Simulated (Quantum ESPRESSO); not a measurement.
# Workfunction calculation of Ge (part 1 of 2)

Ge (slab, 6 atoms in the cell), computed with Kohn-Sham DFT of a periodic cell, PBE, PseudoDojo 0.4.1 SR PBE standard, no spin polarisation (Quantum ESPRESSO 7.5).

The structure derives from a Materials Project entry.

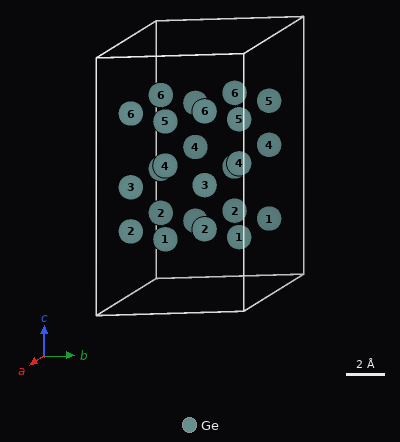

Figure 1. The input geometry (spheres-only view of the 2 × 2 repeat of the cell, with the vacuum cut short, seen slightly off an axis; atoms are numbered from 1 in the order of the input).

## Input
```
&CONTROL
  calculation = 'scf'
  prefix = 'pwscf'
  outdir = './tmp'
  pseudo_dir = './pseudo'
  tprnfor = .true.
  disk_io = 'low'
/
&SYSTEM
  ibrav = 0
  celldm(1) = 8
  nat = 6
  ntyp = 1
  ecutwfc = 78
  nbnd = 55
  occupations = 'smearing'
  smearing = 'fd'
  degauss = 0.00367493
/
&ELECTRONS
  conv_thr = 6d-09
  electron_maxstep = 150
  mixing_beta = 0.3
  mixing_mode = 'local-TF'
/
ATOMIC_SPECIES
Ge    72.6300 Ge.upf
CELL_PARAMETERS alat
  0.9442928004002  -0.0000000000000   0.0000000000000
 -0.4721464001806   0.8177815537597   0.0000000000000
  0.0000000000000   0.0000000000000   5.2982242367071
ATOMIC_POSITIONS crystal
Ge     0.3333333300    0.6666666600    0.3343796266
Ge     0.6666666700    0.3333333400    0.3713940355
Ge     0.6666666700    0.3333333400    0.4814927956
Ge     0.3333333300    0.6666666600    0.5185072044
Ge     0.3333333300    0.6666666600    0.6286059645
Ge     0.6666666700    0.3333333400    0.6656203734
K_POINTS automatic
8 8 1 0 0 0
```

## File pp_density.in
```
&INPUTPP
  prefix = 'pwscf'
  outdir = './tmp'
  filplot = 'density.dat'
  plot_num = 0
/
&PLOT
  nfile = 1
  filepp(1) = 'density.dat'
  iflag = 3
  output_format = 6
  fileout = 'density.cube'
/
```

## File pp_potential.in
```
&INPUTPP
  prefix = 'pwscf'
  outdir = './tmp'
  filplot = 'potential.dat'
  plot_num = 11
/
&PLOT
  nfile = 1
  filepp(1) = 'potential.dat'
  iflag = 3
  output_format = 6
  fileout = 'potential.cube'
/
```

## File pp_elf.in
```
&INPUTPP
  prefix = 'pwscf'
  outdir = './tmp'
  filplot = 'elf.dat'
  plot_num = 8
/
&PLOT
  nfile = 1
  filepp(1) = 'elf.dat'
  iflag = 3
  output_format = 6
  fileout = 'elf.cube'
/
```

Hardware: 1 thread of Arm Neoverse V2, 24 GiB of memory available, shared host.

Command:
```bash
OMP_NUM_THREADS=1 pw.x -in pw.in > pw.out
OMP_NUM_THREADS=1 pp.x -in pp_density.in > pp_density.out
OMP_NUM_THREADS=1 pp.x -in pp_potential.in > pp_potential.out
OMP_NUM_THREADS=1 pp.x -in pp_elf.in > pp_elf.out
```

## Log
```
This program is part of the open-source Quantum ESPRESSO suite
     for quantum simulation of materials; please cite
         "P. Giannozzi et al., J. Phys.:Condens. Matter 21 395502 (2009);
         "P. Giannozzi et al., J. Phys.:Condens. Matter 29 465901 (2017);
         "P. Giannozzi et al., J. Chem. Phys. 152 154105 (2020);
          URL
     in publications or presentations arising from this work. More details at

     Message from routine setup:
     using ibrav=0 with symmetry is DISCOURAGED, use correct ibrav instead

     G-vector sticks info
     --------------------
     sticks:   dense  smooth     PW     G-vecs:    dense   smooth      PW
     Sum        1237    1237    349               195011   195011   28975

     Using Slab Decomposition

     bravais-lattice index     =            0
     lattice parameter (alat)  =       8.0000  a.u.
     unit-cell volume          =    2094.8083 (a.u.)^3
     number of atoms/cell      =            6
     number of atomic types    =            1
     number of electrons       =        84.00
     number of Kohn-Sham states=           55
     kinetic-energy cutoff     =      78.0000  Ry
     charge density cutoff     =     312.0000  Ry
     scf convergence threshold =      6.0E-09
     mixing beta               =       0.3000
     number of iterations used =            8  local-TF  mixing
     Exchange-correlation= PBE
                           (   1   4   3   4   0   0   0)

     celldm(1)=   8.000000  celldm(2)=   0.000000  celldm(3)=   0.000000
     celldm(4)=   0.000000  celldm(5)=   0.000000  celldm(6)=   0.000000

     crystal axes: (cart. coord. in units of alat)
               a(1) = (   0.944293  -0.000000   0.000000 )
               a(2) = (  -0.472146   0.817782   0.000000 )
               a(3) = (   0.000000   0.000000   5.298224 )

     reciprocal axes: (cart. coord. in units 2 pi/alat)
               b(1) = (  1.058994  0.611410 -0.000000 )
               b(2) = (  0.000000  1.222820 -0.000000 )
               b(3) = ( -0.000000 -0.000000  0.188742 )

     PseudoPot. # 1 for Ge read from file:
     Ge.upf
     Pseudo is Norm-conserving + core correction, Zval = 14.0
     Generated using ONCVPSP code by D. R. Hamann
     Using radial grid of 1560 points,  6 beta functions with:
                l(1) =   0
                l(2) =   0
                l(3) =   1
                l(4) =   1
                l(5) =   2
                l(6) =   2

     atomic species   valence    mass     pseudopotential
     Ge               14.00    72.63000     Ge( 1.00)

     12 Sym. Ops., with inversion, found

   Cartesian axes

     site n.     atom                  positions (alat units)
         1        Ge     tau(   1) = (   0.0000000   0.5451877   1.7716182  )
         2        Ge     tau(   2) = (   0.4721464   0.2725939   1.9677289  )
         3        Ge     tau(   3) = (   0.4721464   0.2725939   2.5510568  )
         4        Ge     tau(   4) = (   0.0000000   0.5451877   2.7471674  )
         5        Ge     tau(   5) = (   0.0000000   0.5451877   3.3304954  )
         6        Ge     tau(   6) = (   0.4721464   0.2725939   3.5266060  )

     number of k points=    10  Fermi-Dirac smearing, width (Ry)=  0.0037
                       cart. coord. in units 2pi/alat
        k(    1) = (   0.0000000   0.0000000   0.0000000), wk =   0.0312500
        k(    2) = (   0.0000000   0.1528526   0.0000000), wk =   0.1875000
        k(    3) = (   0.0000000   0.3057051   0.0000000), wk =   0.1875000
        k(    4) = (   0.0000000   0.4585577   0.0000000), wk =   0.1875000
        k(    5) = (   0.0000000  -0.6114102   0.0000000), wk =   0.0937500
        k(    6) = (   0.1323742   0.2292788   0.0000000), wk =   0.1875000
        k(    7) = (   0.1323742   0.3821314   0.0000000), wk =   0.3750000
        k(    8) = (   0.1323742   0.5349839   0.0000000), wk =   0.3750000
        k(    9) = (   0.2647484   0.4585577   0.0000000), wk =   0.1875000
        k(   10) = (   0.2647484   0.6114102   0.0000000), wk =   0.1875000

     Dense  grid:   195011 G-vectors     FFT dimensions: (  45,  45, 240)

     Initial potential from superposition of free atoms

     starting charge      83.9951, renormalised to      84.0000

     negative rho (up, down):  3.553E-06 0.000E+00
     Starting wfcs are   54 randomized atomic wfcs +    1 random wfcs

     Self-consistent Calculation

     iteration #  1     ecut=    78.00 Ry     beta= 0.30
     Davidson diagonalization with overlap
     ethr =  1.00E-02,  avg # of iterations =  6.1

     Threshold (ethr) on eigenvalues was too large:
     Diagonalizing with lowered threshold

     Davidson diagonalization with overlap
     ethr =  1.40E-04,  avg # of iterations =  7.9

     total energy              =   -1071.72678861 Ry
     estimated scf accuracy    <       0.12366938 Ry

     iteration #  2     ecut=    78.00 Ry     beta= 0.30
     Davidson diagonalization with overlap
     ethr =  1.47E-04,  avg # of iterations =  1.2

     negative rho (up, down):  9.335E-06 0.000E+00

     total energy              =   -1071.70587901 Ry
     estimated scf accuracy    <       0.08117531 Ry

     iteration #  3     ecut=    78.00 Ry     beta= 0.30
     Davidson diagonalization with overlap
     ethr =  9.66E-05,  avg # of iterations =  7.7

     total energy              =   -1071.71189317 Ry
     estimated scf accuracy    <       0.00459946 Ry

     iteration #  4     ecut=    78.00 Ry     beta= 0.30
     Davidson diagonalization with overlap
     ethr =  5.48E-06,  avg # of iterations =  6.8

     total energy              =   -1071.71173063 Ry
     estimated scf accuracy    <       0.00730604 Ry

     iteration #  5     ecut=    78.00 Ry     beta= 0.30
     Davidson diagonalization with overlap
     ethr =  5.48E-06,  avg # of iterations =  4.1

     total energy              =   -1071.71106226 Ry
     estimated scf accuracy    <       0.00431176 Ry

     iteration #  6     ecut=    78.00 Ry     beta= 0.30
     Davidson diagonalization with overlap
     ethr =  5.13E-06,  avg # of iterations =  8.6

     total energy              =   -1071.71083876 Ry
     estimated scf accuracy    <       0.00162403 Ry

     iteration #  7     ecut=    78.00 Ry     beta= 0.30
     Davidson diagonalization with overlap
     ethr =  1.93E-06,  avg # of iterations =  7.7

     negative rho (up, down):  8.604E-05 0.000E+00

     total energy              =   -1071.71091468 Ry
     estimated scf accuracy    <       0.00043804 Ry

     iteration #  8     ecut=    78.00 Ry     beta= 0.30
     Davidson diagonalization with overlap
     ethr =  5.21E-07,  avg # of iterations =  6.3

     negative rho (up, down):  1.566E-03 0.000E+00

     total energy              =   -1071.71096534 Ry
     estimated scf accuracy    <       0.00014904 Ry

     iteration #  9     ecut=    78.00 Ry     beta= 0.30
     Davidson diagonalization with overlap
     ethr =  1.77E-07,  avg # of iterations =  4.2

     negative rho (up, down):  7.164E-05 0.000E+00

     total energy              =   -1071.71104218 Ry
     estimated scf accuracy    <       0.00004739 Ry

     iteration # 10     ecut=    78.00 Ry     beta= 0.30
     Davidson diagonalization with overlap
     ethr =  5.64E-08,  avg # of iterations =  6.9

     negative rho (up, down):  1.154E-04 0.000E+00

     total energy              =   -1071.71105441 Ry
     estimated scf accuracy    <       0.00001160 Ry

     iteration # 11     ecut=    78.00 Ry     beta= 0.30
     Davidson diagonalization with overlap
     ethr =  1.38E-08,  avg # of iterations =  3.6

     total energy              =   -1071.71106073 Ry
     estimated scf accuracy    <       0.00000144 Ry

     iteration # 12     ecut=    78.00 Ry     beta= 0.30
     Davidson diagonalization with overlap
     ethr =  1.71E-09,  avg # of iterations =  7.6

     negative rho (up, down):  3.082E-05 0.000E+00

     total energy              =   -1071.71106166 Ry
     estimated scf accuracy    <       0.00000013 Ry

     iteration # 13     ecut=    78.00 Ry     beta= 0.30
     Davidson diagonalization with overlap
     ethr =  1.57E-10,  avg # of iterations =  2.0

     negative rho (up, down):  1.365E-06 0.000E+00

     total energy              =   -1071.71106192 Ry
     estimated scf accuracy    <       0.00000009 Ry

     iteration # 14     ecut=    78.00 Ry     beta= 0.30
     Davidson diagonalization with overlap
     ethr =  1.02E-10,  avg # of iterations =  5.8

     End of self-consistent calculation

          k = 0.0000 0.0000 0.0000 ( 24491 PWs)   bands (ev):

   -23.1958 -23.1958 -23.1433 -23.1336 -23.1296 -23.1296 -23.0175 -23.0175
   -23.0169 -23.0169 -22.9707 -22.9707 -22.9540 -22.9540 -22.9291 -22.9291
   -22.9106 -22.9106 -22.8861 -22.8827 -22.8554 -22.8551 -22.7617 -22.7617
   -22.7616 -22.7616 -22.7269 -22.7269 -22.7265 -22.7265 -10.7124  -9.9487
    -9.1997  -4.8434  -2.6831  -0.0023   0.5505   0.5505   1.1850   1.1850
     1.7294   1.7294   1.9501   2.3307   2.8082   3.0975   4.4984   4.4984
     5.3803   5.3803   5.6077   5.6403   6.0974   6.0974   6.8116

          k = 0.0000 0.1529 0.0000 ( 24447 PWs)   bands (ev):

   -23.2009 -23.1988 -23.1521 -23.1282 -23.1218 -23.1143 -23.0212 -23.0189
   -23.0186 -23.0163 -22.9777 -22.9759 -22.9489 -22.9461 -22.9302 -22.9276
   -22.9170 -22.9030 -22.8839 -22.8806 -22.8509 -22.8501 -22.7728 -22.7726
   -22.7712 -22.7707 -22.7233 -22.7227 -22.7185 -22.7182 -10.5438  -9.7791
    -9.0253  -4.8522  -2.8147  -0.9157  -0.6925  -0.0906   0.2105   0.8512
     1.1269   1.3954   2.3189   3.0596   3.6360   4.1457   4.6016   5.0171
     5.2898   5.7586   5.8278   5.9750   6.2000   6.7426   6.8062

          k = 0.0000 0.3057 0.0000 ( 24416 PWs)   bands (ev):

   -23.2057 -23.2036 -23.1646 -23.1220 -23.1051 -23.0853 -23.0271 -23.0228
   -23.0215 -23.0117 -22.9913 -22.9901 -22.9413 -22.9343 -22.9301 -22.9253
   -22.9172 -22.8923 -22.8914 -22.8819 -22.8348 -22.8327 -22.7918 -22.7916
   -22.7848 -22.7829 -22.7234 -22.7223 -22.7062 -22.7059 -10.0514  -9.2848
    -8.5126  -5.1565  -3.6734  -2.5720  -2.1020  -0.8418  -0.3978   0.2479
     0.7912   1.2703   1.5760   3.0903   3.3480   4.1164   5.3824   5.6777
     5.8911   6.3700   6.5585   7.1663   7.3348   7.3976   7.5509

          k = 0.0000 0.4586 0.0000 ( 24350 PWs)   bands (ev):
```

The Quantum ESPRESSO run behind this took 5.8 min of wall time on one thread of Arm Neoverse V2. The machine was shared with other jobs, which can slow a run.
